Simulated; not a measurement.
Single-point calculation of Al$_{2}$Ru

System: Al$_{2}$Ru (6 atoms in the cell).
Method: DFT PBEsol, scalar-relativistic, plane waves, PAW, no spin polarisation.

The structure derives from a Materials Project entry. It belongs to a series of runs on one base structure; here: mode 4 (132.7 1/cm) frozen in, largest displacement +0.150 A. Figures and captions count atoms from 1; the log counts them from 0 in places.

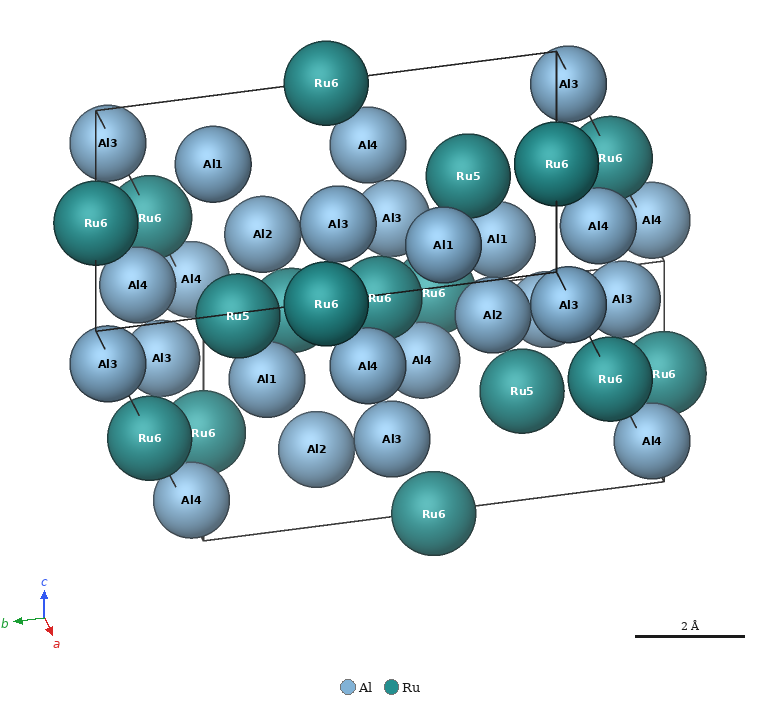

Figure 1. The structure (spheres-only view of the cell 4 times as large as that of the calculation, set on its symmetry axes, seen at an oblique angle; atoms are numbered from 1 in the order of the input). An atom can appear more than once, as a periodic image.

The input:
```yaml
crystal:
  lattice:
    - [0.0, 3.9876480406, 4.3850793487]
    - [2.3505690924, 0.0, 4.3850793487]
    - [2.3505690924, 3.9876480406, 0.0]
  atoms:
    - { symbol: Al, position: [0.0741820187, 0.4535765646, 0.0837143285] }
    - { symbol: Al, position: [0.3885270882, 0.0837143285, 0.4535765646] }
    - { symbol: Al, position: [0.1662856715, 0.8614729118, 0.1758179813] }
    - { symbol: Al, position: [0.7964234354, 0.1758179813, 0.8614729118] }
    - { symbol: Ru, position: [0.7599551367, 0.7400448633, 0.7400448633] }
    - { symbol: Ru, position: [0.5099551367, 0.4900448633, 0.4900448633] }
basis:
  ecutwfc: 420
kpoints:
  mp_grid: { grid: [10, 10, 10] }
hamiltonian:
  xc: pbesol
scf:
  occupations: { method: gaussian, width: 0.03 }
output:
  forces: true
  stress: true
  eigenvalues: true
  write_density: true
  write_potential: true
  elf: true
  volumetric_format: npy
```

Hardware: 2 threads of Intel Xeon (Granite Rapids), 32 GiB of memory available, shared host.

Command:
```bash
dft run input.yaml --threads 2 --pin off --max-ram 5120MiB --backend cpu --events-out ev --progress --plain --runs-dir out
```

Output:
```
Engine: dft, x86_64-unknown-linux-gnu
Pseudopotentials: kind: paw
Pseudopotential: Al, paw, valence charge 3, recommended cutoff 420 eV (normal), Al.paw
Pseudopotential: Ru, paw, valence charge 16, recommended cutoff 420 eV (normal), Ru.paw
Functional definition: PBEsol
  exchange = pbesol_x
  correlation = pbesol_c
Crystal: 6 atoms, lattice volume = 82.205 Å³
Basis set: ecut = 420 eV, 1621 PW (Γ), exchange–correlation on 80×72×64 points (8 copies of the dense FFT grid, shifted against one another)
Bands: 28, of which v1, the nominal top of the filled ones, is band 22 counted from 1 (21 counted from 0)
Symmetry: 4 space group operations
Space group: Fdd2 (ITA 43), of the structure as read, at distance tolerance 4.3e-5 Å
k-points: 171 of 1000 (time reversal used)
Non-local potential: Al, projectors of the file, l = 0: 2, l = 1: 2, l = 2: 1
Non-local potential: Ru, projectors of the file, l = 0: 3, l = 1: 2, l = 2: 2, l = 3: 1
PAW form: soft (Blöchl's): semilocal exchange-correlation on the pseudo side does not see the compensation charge
PAW frozen core: Al, regenerated for the run's functional, and the local potential with it (the file was generated under x = pbe(κ = 0.804, μ = 0.2195149727645171), c = pbe(β = 0.06672455060314922))
PAW frozen core: Ru, regenerated for the run's functional, and the local potential with it (the file was generated under x = pbe(κ = 0.804, μ = 0.2195149727645171), c = pbe(β = 0.06672455060314922))
PAW one-centre angular grid: Al, 110 points (default); XC on 64 Gauss nodes
PAW one-centre angular grid: Ru, 590 points (default); XC on 64 Gauss nodes
Initial density: superposition of atomic densities (neutral atoms: chi_scale 0, normalization atom), corrected by the library's trained network
Initial wavefunctions: pseudopotential atomic-orbital guess
Functional: x = pbesol(κ = 0.804, μ = 0.12345679012345678), c = pbesol(β = 0.046)
SCF iter   1: F=—  HF=-13735.230326 eV  |F-HF|=—  |Δ(HF+E_count)|=         —  Δρ=6.55e-3  dr2=3.76e-2  ethr=1.77e-3  ⟨swp⟩=7.2  Hψ=22885  notcnv=0  defer=1
preconditioner: auto → none  [insulator: Δε(μ)=0.145 eV  Ē_g=6.535 eV  σ=0.030 eV  W_gap=1.00  n_scr=16 (ndim 8)  ℏωp=21.7 eV  f_vac=0.000  D(μ)=0.00/eV (n_scr^D=0)  ε∞_Penn≈12.0]
SCF iter   2: F=—  HF=-13735.223906 eV  |F-HF|=—  |Δ(HF+E_count)|=   6.42e-3  Δρ=1.96e-3  dr2=1.45e-3  ethr=8.54e-5  ⟨swp⟩=3.0  Hψ=9258  notcnv=0  defer=244
SCF iter   3: F=—  HF=-13735.223808 eV  |F-HF|=—  |Δ(HF+E_count)|=   9.80e-5  Δρ=6.17e-4  dr2=9.03e-5  ethr=3.30e-6  ⟨swp⟩=2.4  Hψ=7899  notcnv=0  defer=244
SCF iter   4: F=—  HF=-13735.223810 eV  |F-HF|=—  |Δ(HF+E_count)|=   1.34e-6  Δρ=7.49e-5  dr2=8.04e-6  ethr=2.05e-7  ⟨swp⟩=2.2  Hψ=7264  notcnv=0  defer=244
SCF iter   5: F=—  HF=-13735.223807 eV  |F-HF|=—  |Δ(HF+E_count)|=   2.54e-6  Δρ=1.93e-5  dr2=1.68e-7  ethr=1.83e-8  ⟨swp⟩=2.0  Hψ=6970  notcnv=0  defer=244
SCF iter   6: F=-13735.223807 eV  HF=-13735.223807 eV  |F-HF|=1.62e-9  |Δ(HF+E_count)|=   6.80e-9  Δρ=4.82e-6  dr2=9.28e-9  ethr=2.27e-10  ⟨swp⟩=10.8  Hψ=29997  notcnv=0
SCF 1 converged in 6 iterations: F = -13735.223807 eV  dr2 = 9.28e-9
  greatest PAW one-centre occupation: 0.999 electrons in one spin orbital (limit 2), on the Ru atom at site 5 (counted from 0), in its partial waves of l = 0
SCF converged after 6 iterations
Free energy (F): -13735.223807 eV
Harris-Foulkes:  -13735.223807 eV  (|F-HF|=1.62e-9)
Internal energy: -13735.223794 eV  (E = F + TS)
E sigma→0 (E₀):  -13735.223801 eV
Entropy (-TS):   -0.000013 eV (-0.002 meV/atom)
Fermi energy:    14.191781 eV
--- Per-component energies (eV) ---
  E_band       = -288.580737
  E_kinetic    = 1134.182258
  E_local      = -4202.911725  (includes V_loc(G=0)·N_el)
  E_nonlocal   = 733.185491
  E_hartree    = 1555.206552
  E_xc         = -542.259894
  E_vxc        = -601.344174  (∫ρ·V_xc dr)
  E_paw        = -8620.209277  (= ΣΔE_a)
  E_vpaw       = -462.104960  (= ΣTr[D̂ρ^β])
  E_aug_tail   = -0.000394  (compensation charges beyond the density's cutoff)
  E_ewald      = -3792.999953
  E_core_change = 0.583148  (= ΣΔE_core)
  E_smearing   = -0.000013  (= −TS)
  E_closure    = -0.000000  (closes the sum)
  Σ components = -13735.223807   (vs F -13735.223807, Δ=0.00e0)
--- Forces (eV/Å), atoms counted from 1 ---
  atom   1  Al    -0.16719159    -0.10731473    -0.22584103
  atom   2  Al    -0.16719159     0.10731473     0.22584103
  atom   3  Al    -0.16719159     0.10731473    -0.22584103
  atom   4  Al    -0.16719159    -0.10731473     0.22584103
  atom   5  Ru     0.33433838    -0.00000000     0.00000000
  atom   6  Ru     0.33433838    -0.00000000     0.00000000
  max |Σ_I F_I| component: 8.96e-5 eV/Å
--- Stress (GPa, compression-positive) ---
        1.222985      -0.000000       0.000000
       -0.000000       0.139678       0.000000
        0.000000       0.000000       0.363754
  P = ⅓ Tr σ = 0.5755 GPa (5.755 kbar)
--- Band table (eV; the first three rows and the last of 171) ---
  k-point 0: bands = ["-58.3598", "-58.3469", "-28.5185", "-28.4400", "-28.4288", "-28.3921", "-28.3804", "-28.3686", "3.0642", "7.9022", "9.4246", "9.4992", "9.9701", "10.4711", "10.6264", "10.7045", "10.8486", "11.1994", "12.1139", "12.9016", "12.9063", "14.1613", "15.8518", "16.3909", "16.4844", "16.7186", "16.8904", "17.5449"]
  k-point 1: bands = ["-58.3596", "-58.3472", "-28.5175", "-28.4438", "-28.4263", "-28.3920", "-28.3804", "-28.3689", "3.1829", "7.9052", "9.0645", "9.5058", "9.7156", "10.6432", "10.7084", "10.8554", "11.0389", "11.2326", "12.0299", "12.8225", "12.9202", "13.6460", "15.7013", "15.9182", "16.3973", "16.6355", "16.9028", "17.8230"]
  k-point 2: bands = ["-58.3589", "-58.3478", "-28.5147", "-28.4508", "-28.4230", "-28.3916", "-28.3805", "-28.3695", "3.5334", "7.8636", "8.4615", "9.2648", "9.7101", "10.5649", "10.6595", "11.0423", "11.2178", "11.6965", "11.9714", "12.5644", "12.7785", "12.9946", "15.0295", "15.7532", "16.2418", "16.4068", "17.4043", "18.1102"]
  k-point 170: bands = ["-58.3533", "-58.3533", "-28.4767", "-28.4767", "-28.4214", "-28.4214", "-28.3677", "-28.3677", "4.9952", "4.9952", "8.9452", "8.9452", "10.3805", "10.3805", "10.6332", "10.6332", "11.7787", "11.7787", "12.5263", "12.5263", "12.7722", "12.7722", "16.3397", "16.3397", "16.6360", "16.6360", "17.7439", "17.7439"]
```

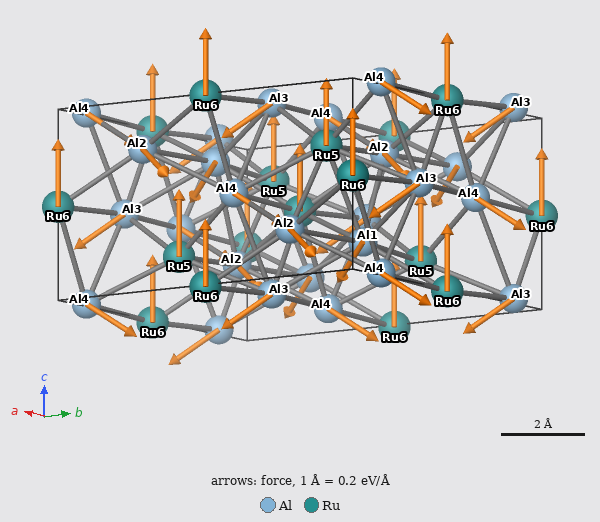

Figure 2. Forces on the atoms as orange arrows (ball-and-stick view of the cell 4 times as large as that of the calculation, set on its symmetry axes, seen at an oblique angle; atoms are numbered from 1 in the order of the input). The largest act on Ru5, Ru6 (0.33 eV/Å); all 4 Al atoms (0.30 eV/Å). The geometry is not a stationary point of this energy.

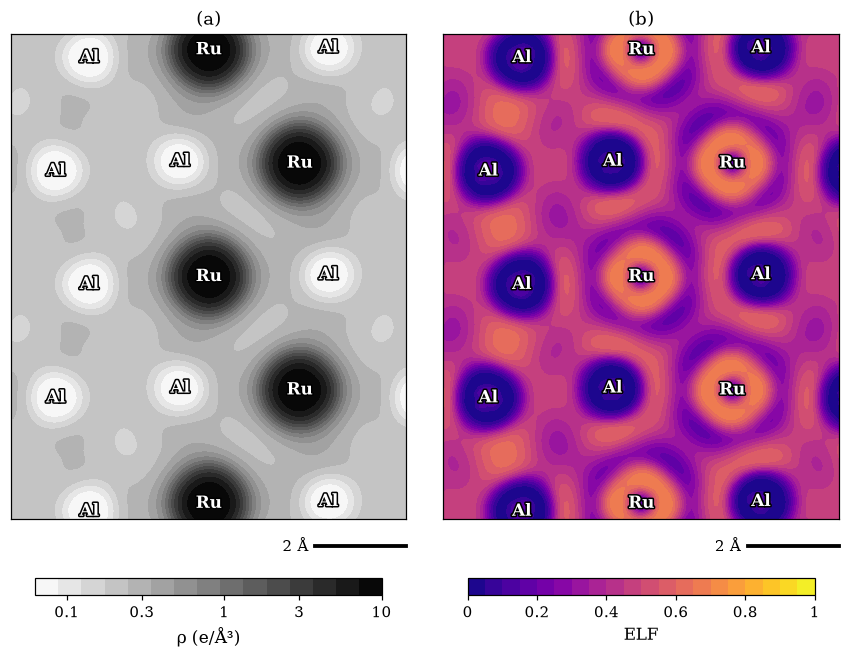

Figure 3. (a) valence electron density; (b) ELF on the (011) plane of the conventional cell. Atoms in the plane: Al and Ru. Al–Ru (2.53 Å): ρ at the midpoint is about 0.41 e/Å³; the ELF is about 0.45 at the midpoint. Al–Al (2.59 Å): ρ is about 0.25 e/Å³ halfway; the ELF peaks at about 0.65 between the atoms. Al–Ru (2.63 Å): ρ is about 0.35 e/Å³ halfway; the ELF is about 0.40 at the midpoint. Al–Al (2.74 Å): ρ at the midpoint is about 0.21 e/Å³; the ELF is about 0.50 at the midpoint. Away from the nuclei the density in this plane falls to 0.17 e/Å³ at its lowest. The strong features right at Ru lie inside the PAW spheres (semicore, d or f shells) and say nothing about bonding. In a PAW calculation such maps are meaningful between the atoms, not at the nuclei.

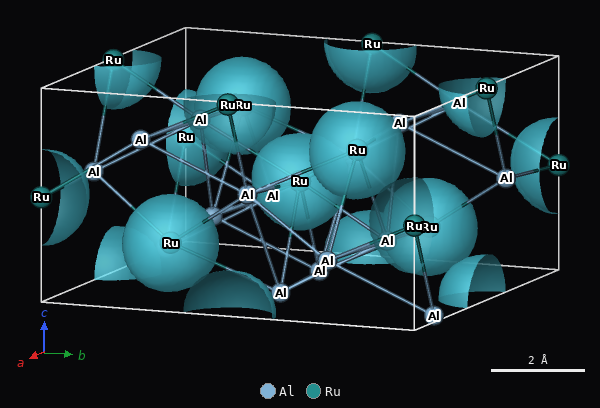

Figure 4. Isosurface of the valence charge density (pseudo) at 0.6 e/Å³ (cyan), seen slightly off an axis. Sticks mark near contacts. The outline is the cell set on symmetry axes. At this value the density breaks into separate islands; it holds about 60 % of the electrons treated as valence (semicore included). It is pinched off along the Al–Ru (2.53 Å), Al–Al (2.59 Å), Al–Ru (2.61 Å) and Al–Al (2.68 Å) contacts. On the grid the lowest density along these lines, outside the cores, is 0.31 e/Å³ (Al–Ru, 2.53 Å), 0.24 e/Å³ (Al–Al, 2.59 Å), 0.3 e/Å³ (Al–Ru, 2.61 Å) and 0.22 e/Å³ (Al–Al, 2.68 Å).

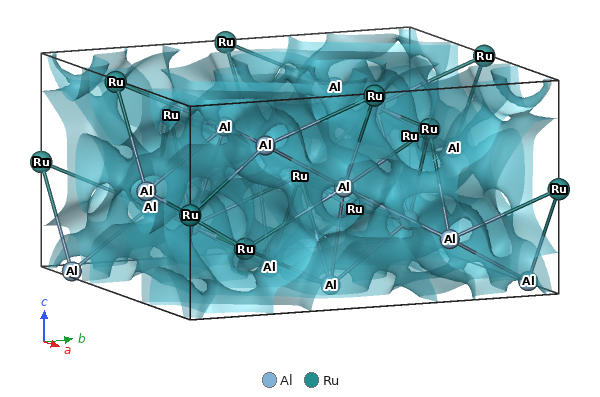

Figure 5. Isosurface of the electron localisation function at 0.45 (cyan), seen slightly off an axis. Core shells and regions of very low density are left out. Sticks mark near contacts. The outline is the cell set on symmetry axes. The ELF exceeds this value in one network that runs through the whole crystal, counted in one cell of 24 atoms. Profiles from the grid: Al–Ru (2.53 Å): the ELF is about 0.45 at the midpoint. Al–Al (2.59 Å): the ELF peaks at about 0.65 between the atoms.

Results in brief:

```tsv
quantity	value
outcome	converged
space group (tolerance 0.01 Å)	Fdd2 (43)
electrons treated	44
free energy	−13735.2238 eV
Fermi energy	14.192 eV
gap on the k-point mesh	0.07 eV
pressure	0.58 GPa
largest force (length of the vector)	0.334 eV/Å
wall time	12 s (CPU time 23 s)
peak memory	0.62 GiB
```
